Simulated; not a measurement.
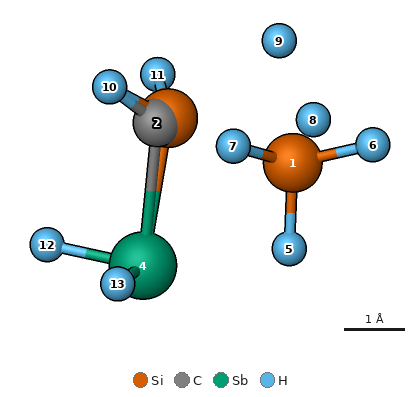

**Figure 1.** The structure as given in the input (ball-and-stick view, seen at a tilt; atoms are numbered from 1 in the order of the input). Sticks mark near contacts.

# CH₉SbSi₂: single-point calculation

System: CH₉SbSi₂.
Method: RKS CAM-B3LYP-d3bj/def2-mTZVPP.

Some settings of this run were made unusual or wrong on purpose. The geometry comes from this level: PBE0-D4/def2-TZVP.

The input
```yaml
crystal:
  periodic: [false, false, false]
  atoms:
    - {symbol: Si, position_ang: [-1.354701, 0.276899, 1.296839]}
    - {symbol: C, position_ang: [1.230150, -0.161880, -0.356228]}
    - {symbol: Si, position_ang: [1.180150, -0.461880, -0.406228]}
    - {symbol: Sb, position_ang: [0.117405, 0.583563, -2.510809]}
    - {symbol: H, position_ang: [-2.113053, 0.759489, 0.109979]}
    - {symbol: H, position_ang: [-2.328364, -0.233008, 2.299286]}
    - {symbol: H, position_ang: [-0.624176, 1.430387, 1.886598]}
    - {symbol: H, position_ang: [-0.714927, -1.866753, 0.294125]}
    - {symbol: H, position_ang: [0.329304, -1.481030, 1.662002]}
    - {symbol: H, position_ang: [2.063386, 0.511096, 0.290999]}
    - {symbol: H, position_ang: [2.020081, -1.604546, -0.863508]}
    - {symbol: H, position_ang: [1.667658, 1.017183, -3.084604]}
    - {symbol: H, position_ang: [-0.069930, 2.092403, -1.733503]}
basis:
  gaussian: {orbitals: def2-mTZVPP}
hamiltonian: {xc: {name: CAM-B3LYP}, dispersion: d3bj, pseudopotentials: {relativity: none}}
scf: {lower_state_search: full}
```

Hardware: 4 threads of Arm Neoverse V1, 23 GiB of memory available, shared host.

Launched with:
```bash
dft run in.yaml --threads 4 --pin off --events-out ev --progress --plain --max-ram 10444MiB
```

The program's output
```
Functional definition: CAM-B3LYP
  name "CAM-B3LYP"
  cite "Yanai, Tew & Handy, Chem. Phys. Lett. 393, 51 (2004) doi:10.1016/j.cplett.2004.06.011"
  cite "Iikura, Tsuneda, Yanai & Hirao, J. Chem. Phys. 115, 3540 (2001) doi:10.1063/1.1383587"
  cite "Becke, Phys. Rev. A 38, 3098 (1988) doi:10.1103/PhysRevA.38.3098"
  cite "Lee, Yang & Parr, Phys. Rev. B 37, 785 (1988) doi:10.1103/PhysRevB.37.785"
  cite "Vosko, Wilk & Nusair, Can. J. Phys. 58, 1200 (1980) doi:10.1139/p80-159"
  parameter alpha = 0.19
  parameter beta = 0.46
  parameter omega = 0.33/bohr
  parameter ac = 0.81
  # Exact exchange under (alpha + beta erf(omega r))/r, Becke's under what is left of 1/r.
  exchange = (1 - alpha - beta)*b88_x + beta*b88_x_sr(omega) + alpha*exact_x + beta*exact_x_lr(omega)
  correlation = (1 - ac)*vwn5_c + ac*lyp_c
1576 factors; their error is unknown
534 factors; integrals over basis functions are off by at most 7.5e-6 eV
mean field evaluation 1: about -22469.3030 eV, gradient 1.8e2 eV
mean field evaluation 2: about -22217.9806 eV, gradient 2.7e2 eV
mean field evaluation 4: about -22500.3490 eV, gradient 8.0e1 eV
mean field evaluation 8: about -22537.7638 eV, gradient 2.2e0 eV
mean field evaluation 16: about -22538.0517 eV, gradient 3.8e-1 eV
mean field evaluation 32: about -22467.9778 eV, gradient 1.7e2 eV
mean field evaluation 64: about -22521.4401 eV, gradient 4.4e1 eV
a density is far from that of the atoms, so the factors are made again for it
1564 factors; integrals over basis functions are off by at most 8.9e-4 eV
534 factors; integrals over basis functions are off by at most 7.1e-6 eV
mean field -22538.05294141 eV, -828.2581687558 hartree, gradient 1.3e-5 eV, S^2 0.000000; 0 other end points of the search recorded, 0 dependent functions left out
reference -22538.05310337 eV, -828.2581747076 hartree; 33, 33 occupied and 121, 121 virtual orbitals, 1564 factors
Total energy: -22538.46668370 eV, -828.2733735044 hartree
```

What the run reported

```csv
quantity,value
outcome,converged
total energy,−22538.4667 eV
mean-field energy,−22538.0531 eV
dispersion energy,−0.4136 eV
SCF solution under orbital rotations,stable
wall time,12 s (CPU time 43 s)
peak memory,0.7 GiB
```

A setting was made wrong on purpose: two atoms are placed far too close. The program still converged, but the numbers can't be taken as results for the intended system.
